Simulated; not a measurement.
# Geometry relaxation, with input and output: Nb3N4 (part 1 of 2)

System: Nb3N4 (Pm-3m, 7 atoms in the cell).
Method: DFT PBE, scalar-relativistic, plane waves, PAW, no spin polarisation.

The structure was made by swapping elements on the sites of another compound; it need not be a known phase. It belongs to a series of runs on one base structure; here: W -> Nb on all its sites, cell and atoms relaxed.

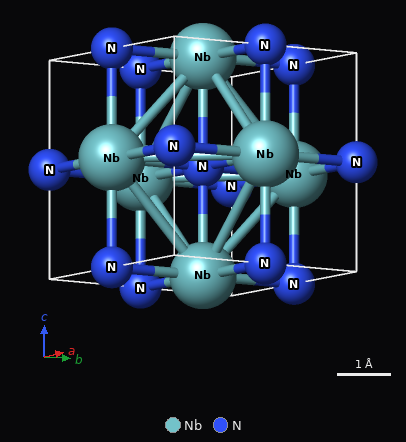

The starting structure (ball-and-stick view of the cell of the calculation, seen at an oblique angle). Near neighbours in the crystal (not all of them lie inside the picture): Nb has 6 N at 2.12 Å and 8 Nb at 3.00 Å; N has 6 Nb at 2.12 Å; N has 4 Nb at 2.12 Å.

Input:
```yaml
crystal:
  lattice:
    - [4.2375384725, 0.0, 0.0]
    - [0.0, 4.2375384725, 0.0]
    - [0.0, 0.0, 4.2375384725]
  atoms:
    - { symbol: Nb, position: [0.5, 0.5, 0.0] }
    - { symbol: Nb, position: [0.0, 0.5, 0.5] }
    - { symbol: Nb, position: [0.5, 0.0, 0.5] }
    - { symbol: "N", position: [0.5, 0.5, 0.5] }
    - { symbol: "N", position: [0.5, 0.0, 0.0] }
    - { symbol: "N", position: [0.0, 0.5, 0.0] }
    - { symbol: "N", position: [0.0, 0.0, 0.5] }
basis:
  ecutwfc: 420
kpoints:
  mp_grid: { grid: [6, 6, 6] }
hamiltonian:
  xc: pbe
scf:
  occupations: { method: gaussian, width: 0.1 }
output:
  forces: true
  stress: true
  eigenvalues: true
relax:
  adjacent_minimum: "off"
  f_tol: 0.05
  max_steps: 60
  cell: { stress_tol: 0.5 }
```

Run as:
```bash
dft run input.yaml --threads 2 --pin off --max-ram 5120MiB --backend cpu --events-out ev --progress --plain --runs-dir out
```

The program's output:
```
Engine: dft, x86_64-unknown-linux-gnu
Pseudopotentials: kind: paw
Pseudopotential: Nb, paw, valence charge 13, recommended cutoff 420 eV (normal), Nb.paw
Pseudopotential: N, paw, valence charge 5, recommended cutoff 420 eV (normal), N.paw
Functional definition: PBE
  parameter kappa = 0.804
  parameter beta = 0.06672455060314922
  exchange = pbe_x(kappa = kappa, mu = beta*pi^2/3)
  correlation = pbe_c(beta = beta)
Crystal: 7 atoms, lattice volume = 76.092 Å³
Basis set: ecut = 420 eV, 1503 PW (Γ), exchange–correlation on 60×60×60 points (8 copies of the dense FFT grid, shifted against one another)
Bands: 37, of which v1, the nominal top of the filled ones, is band 30 counted from 1 (29 counted from 0)
Symmetry: 48 space group operations
Space group: Pm-3m (ITA 221), of the structure as read, at distance tolerance 4.2e-5 Å
k-points: 20 of 216
Non-local potential: Nb, projectors of the file, l = 0: 3, l = 1: 2, l = 2: 2, l = 3: 1
Non-local potential: N, projectors of the file, l = 0: 2, l = 1: 2, l = 2: 1
PAW form: soft (Blöchl's): semilocal exchange-correlation on the pseudo side does not see the compensation charge
PAW one-centre angular grid: Nb, 590 points (default); XC on 64 Gauss nodes
PAW one-centre angular grid: N, 110 points (default); XC on 64 Gauss nodes
Initial density: superposition of atomic densities (neutral atoms: chi_scale 0, normalization atom), corrected by the library's trained network
Initial wavefunctions: pseudopotential atomic-orbital guess
Functional: x = pbe(κ = 0.804, μ = 0.2195149727645171), c = pbe(β = 0.06672455060314922)
SCF iter   1: F=—  HF=-15198.941521 eV  |F-HF|=—  |Δ(HF+E_count)|=         —  Δρ=6.62e-3  dr2=3.27e-2  ethr=1.77e-3  ⟨swp⟩=6.7  Hψ=3076  notcnv=0
preconditioner: auto → LDOS  [metal: Δε(μ)=0.064 eV  Ē_g=8.943 eV  σ=0.100 eV  W_gap=0.34  n_scr=26 (ndim 8)  ℏωp=25.2 eV  f_vac=0.017  D(μ)=6.01/eV (n_scr^D=80)  β→1.0]
SCF iter   2: F=—  HF=-15198.937019 eV  |F-HF|=—  |Δ(HF+E_count)|=   4.50e-3  Δρ=2.41e-3  dr2=1.92e-3  ethr=5.54e-5  ⟨swp⟩=2.0  Hψ=1170  notcnv=0  defer=6
SCF iter   3: F=—  HF=-15198.936818 eV  |F-HF|=—  |Δ(HF+E_count)|=   2.01e-4  Δρ=9.46e-4  dr2=8.34e-4  ethr=3.25e-6  ⟨swp⟩=2.3  Hψ=1252  notcnv=0  defer=6
SCF iter   4: F=—  HF=-15198.936698 eV  |F-HF|=—  |Δ(HF+E_count)|=   1.21e-4  Δρ=4.02e-4  dr2=1.43e-4  ethr=1.41e-6  ⟨swp⟩=2.0  Hψ=825  notcnv=0  defer=6
SCF iter   5: F=—  HF=-15198.936674 eV  |F-HF|=—  |Δ(HF+E_count)|=   2.37e-5  Δρ=8.24e-5  dr2=5.63e-6  ethr=2.42e-7  ⟨swp⟩=2.0  Hψ=891  notcnv=0  defer=6
SCF iter   6: F=—  HF=-15198.937468 eV  |F-HF|=—  |Δ(HF+E_count)|=   7.94e-4  Δρ=2.80e-5  dr2=6.63e-7  ethr=9.55e-9  ⟨swp⟩=2.0  Hψ=1217  notcnv=0  defer=6
SCF iter   7: F=-15198.937468 eV  HF=-15198.937468 eV  |F-HF|=1.90e-8  |Δ(HF+E_count)|=   1.07e-7  Δρ=5.99e-6  dr2=2.83e-8  ethr=1.69e-10  ⟨swp⟩=9.9  Hψ=3355  notcnv=0
SCF 1 converged in 7 iterations: F = -15198.937468 eV  dr2 = 2.83e-8
  greatest PAW one-centre occupation: 0.998 electrons in one spin orbital (limit 2), on the Nb atom at site 0 (counted from 0), in its partial waves of l = 0
relax step   1: F+E_penalty+E_count = -15198.93746789 eV  Δ(F+E_penalty+E_count) = +0.000e0 eV  max|allowed force component| = 1.310e-28 eV/Å  Δτ_max = 0.0000 Å  P = +14.805 GPa  Ω = 76.092 Å³  (7 SCF iters, dr2 threshold 1.00e-7 eV, accepted)
Crystal: 7 atoms, lattice volume = 80.489 Å³
Basis set: ecut = 420 eV, 1575 PW (Γ), exchange–correlation on 60×60×60 points (8 copies of the dense FFT grid, shifted against one another)
Initial density: handed on by an earlier stage of this run
Initial wavefunctions: those handed on with the density
iter 1 solved again at ethr=2.75e-4 eV; its pass at ethr=3.10e-3 eV (dr2=1.62e-1 eV) is discarded
SCF iter   1: F=—  HF=-15199.107599 eV  |F-HF|=—  |Δ(HF+E_count)|=         —  Δρ=1.41e-2  dr2=1.70e-1  ethr=2.75e-4  ⟨swp⟩=1.0  Hψ=3777  notcnv=0
preconditioner: auto → LDOS  [metal: Δε(μ)=0.052 eV  Ē_g=8.474 eV  σ=0.100 eV  W_gap=0.28  n_scr=26 (ndim 8)  ℏωp=24.5 eV  f_vac=0.023  D(μ)=6.20/eV (n_scr^D=80)  β→1.0]
SCF iter   2: F=—  HF=-15199.073900 eV  |F-HF|=—  |Δ(HF+E_count)|=   3.37e-2  Δρ=5.44e-3  dr2=1.42e-2  ethr=2.75e-4  ⟨swp⟩=2.0  Hψ=1228  notcnv=0
SCF iter   3: F=—  HF=-15199.071881 eV  |F-HF|=—  |Δ(HF+E_count)|=   2.02e-3  Δρ=2.16e-3  dr2=4.62e-3  ethr=2.41e-5  ⟨swp⟩=2.0  Hψ=1068  notcnv=0
SCF iter   4: F=—  HF=-15199.071158 eV  |F-HF|=—  |Δ(HF+E_count)|=   7.23e-4  Δρ=1.00e-3  dr2=8.26e-4  ethr=7.84e-6  ⟨swp⟩=2.2  Hψ=939  notcnv=0
SCF iter   5: F=—  HF=-15199.070991 eV  |F-HF|=—  |Δ(HF+E_count)|=   1.67e-4  Δρ=2.59e-4  dr2=8.14e-5  ethr=1.40e-6  ⟨swp⟩=2.0  Hψ=960  notcnv=0
SCF iter   6: F=—  HF=-15199.071757 eV  |F-HF|=—  |Δ(HF+E_count)|=   7.66e-4  Δρ=5.58e-5  dr2=4.57e-6  ethr=1.38e-7  ⟨swp⟩=2.0  Hψ=1050  notcnv=0
SCF iter   7: F=-15199.071756 eV  HF=-15199.071756 eV  |F-HF|=1.08e-7  |Δ(HF+E_count)|=   7.34e-7  Δρ=1.15e-5  dr2=1.48e-7  ethr=1.19e-9  ⟨swp⟩=7.0  Hψ=3191  notcnv=0
SCF 2 converged in 7 iterations: F = -15199.071756 eV  dr2 = 1.48e-7
  greatest PAW one-centre occupation: 0.998 electrons in one spin orbital (limit 2), on the Nb atom at site 1 (counted from 0), in its partial waves of l = 0
relax step   2: F+E_penalty+E_count = -15199.07175626 eV  Δ(F+E_penalty+E_count) = -1.343e-1 eV  max|allowed force component| = 8.865e-29 eV/Å  Δτ_max = 0.0000 Å  P = -3.215 GPa  Ω = 80.489 Å³  energy of the carried Pulay correction = -1.285e-2 eV  (7 SCF iters, dr2 threshold 7.00e-7 eV, accepted)
Crystal: 7 atoms, lattice volume = 79.668 Å³
Basis set: ecut = 420 eV, 1551 PW (Γ), exchange–correlation on 60×60×60 points (8 copies of the dense FFT grid, shifted against one another)
iter 1 solved again at ethr=1.00e-5 eV; its pass at ethr=3.10e-3 eV (dr2=5.90e-3 eV) is discarded
SCF iter   1: F=—  HF=-15199.083319 eV  |F-HF|=—  |Δ(HF+E_count)|=         —  Δρ=2.45e-3  dr2=5.04e-3  ethr=1.00e-5  ⟨swp⟩=2.5  Hψ=3641  notcnv=0
preconditioner: auto → LDOS  [metal: Δε(μ)=0.050 eV  Ē_g=8.614 eV  σ=0.100 eV  W_gap=0.27  n_scr=26 (ndim 8)  ℏωp=24.6 eV  f_vac=0.017  D(μ)=6.30/eV (n_scr^D=80)  β→1.0]
SCF iter   2: F=—  HF=-15199.082297 eV  |F-HF|=—  |Δ(HF+E_count)|=   1.02e-3  Δρ=9.60e-4  dr2=4.23e-4  ethr=8.54e-6  ⟨swp⟩=2.0  Hψ=1081  notcnv=0
SCF iter   3: F=—  HF=-15199.083035 eV  |F-HF|=—  |Δ(HF+E_count)|=   7.38e-4  Δρ=3.91e-4  dr2=1.50e-4  ethr=7.17e-7  ⟨swp⟩=2.0  Hψ=1067  notcnv=0
SCF iter   4: F=—  HF=-15199.083013 eV  |F-HF|=—  |Δ(HF+E_count)|=   2.23e-5  Δρ=1.86e-4  dr2=2.73e-5  ethr=2.55e-7  ⟨swp⟩=2.2  Hψ=937  notcnv=0
SCF iter   5: F=—  HF=-15199.083007 eV  |F-HF|=—  |Δ(HF+E_count)|=   5.68e-6  Δρ=4.59e-5  dr2=2.49e-6  ethr=4.63e-8  ⟨swp⟩=2.0  Hψ=967  notcnv=0
SCF iter   6: F=-15199.083007 eV  HF=-15199.083007 eV  |F-HF|=1.37e-7  |Δ(HF+E_count)|=   4.97e-7  Δρ=1.05e-5  dr2=1.56e-7  ethr=1.19e-9  ⟨swp⟩=6.0  Hψ=2903  notcnv=0
SCF 3 converged in 6 iterations: F = -15199.083007 eV  dr2 = 1.56e-7
  greatest PAW one-centre occupation: 0.998 electrons in one spin orbital (limit 2), on the Nb atom at site 2 (counted from 0), in its partial waves of l = 0
relax step   3: F+E_penalty+E_count = -15199.08300659 eV  Δ(F+E_penalty+E_count) = -1.125e-2 eV  max|allowed force component| = 2.156e-29 eV/Å  Δτ_max = 0.0000 Å  P = -0.233 GPa  Ω = 79.668 Å³  energy of the carried Pulay correction = -1.051e-2 eV  (6 SCF iters, dr2 threshold 7.00e-7 eV, accepted)
Initial wavefunctions: pseudopotential atomic-orbital guess (no wavefunctions were taken with the density)
iter 1 solved again at ethr=4.28e-8 eV; its pass at ethr=3.10e-3 eV (dr2=2.53e-5 eV) is discarded
SCF iter   1: F=—  HF=-15199.095298 eV  |F-HF|=—  |Δ(HF+E_count)|=         —  Δρ=2.97e-4  dr2=1.17e-5  ethr=4.28e-8  ⟨swp⟩=4.2  Hψ=5545  notcnv=0
preconditioner: auto → LDOS  [metal: Δε(μ)=0.054 eV  Ē_g=8.603 eV  σ=0.100 eV  W_gap=0.29  n_scr=26 (ndim 8)  ℏωp=24.6 eV  f_vac=0.018  D(μ)=6.26/eV (n_scr^D=80)  β→1.0]
SCF iter   2: F=—  HF=-15199.096143 eV  |F-HF|=—  |Δ(HF+E_count)|=   8.45e-4  Δρ=8.28e-5  dr2=3.70e-6  ethr=1.98e-8  ⟨swp⟩=2.0  Hψ=1270  notcnv=0
SCF iter   3: F=—  HF=-15199.096145 eV  |F-HF|=—  |Δ(HF+E_count)|=   1.87e-6  Δρ=1.45e-5  dr2=7.88e-8  ethr=6.27e-9  ⟨swp⟩=2.0  Hψ=1065  notcnv=0
SCF iter   4: F=—  HF=-15199.096145 eV  |F-HF|=—  |Δ(HF+E_count)|=   1.54e-9  Δρ=4.14e-6  dr2=1.66e-8  ethr=1.19e-11  ⟨swp⟩=6.7  Hψ=3123  notcnv=0
SCF iter   5: F=-15199.096145 eV  HF=-15199.096145 eV  |F-HF|=2.94e-9  |Δ(HF+E_count)|=   1.80e-9  Δρ=1.67e-6  dr2=3.42e-9  ethr=1.19e-11  ⟨swp⟩=4.0  Hψ=2166  notcnv=0
SCF 4 converged in 5 iterations: F = -15199.096145 eV  dr2 = 3.42e-9
relax step   4: F+E_penalty+E_count = -15199.09614456 eV  Δ(F+E_penalty+E_count) = -1.314e-2 eV  max|allowed force component| = 5.462e-29 eV/Å  Δτ_max = 0.0000 Å  P = +0.006 GPa  Ω = 79.668 Å³  stress off target by 6.08e-3 GPa  SCF on the basis re-selected at this cell (its energy is not comparable with the rows above)  (5 SCF iters)
```

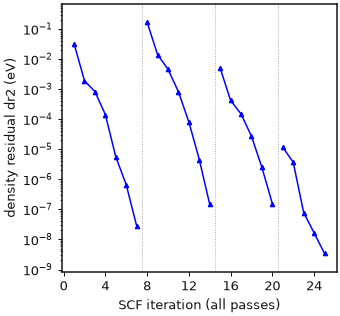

Convergence of the self-consistent field: density residual dr2 against the SCF iteration. The dotted lines part the SCF passes of the relaxation: geometry steps, rejected trials and re-solves on a re-selected basis. The passes take 7, 7, 6 and 5 iterations.

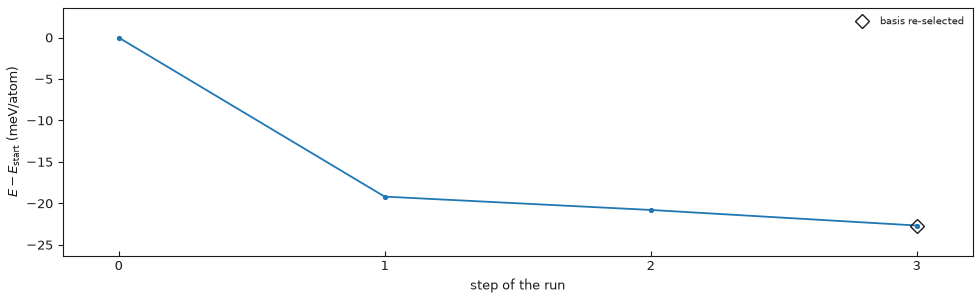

Progress of the relaxation, step by step (the first geometry is step 0 here and step 1 in the log).

Cost: the PBE cell relaxation behind this (7 atoms in its input) took 22 s on 2 threads of Intel Xeon at 2.5 GHz (Skylake/Cascade Lake), with a peak memory of 0.41 GiB. The host was shared with other jobs. The program was a development build.
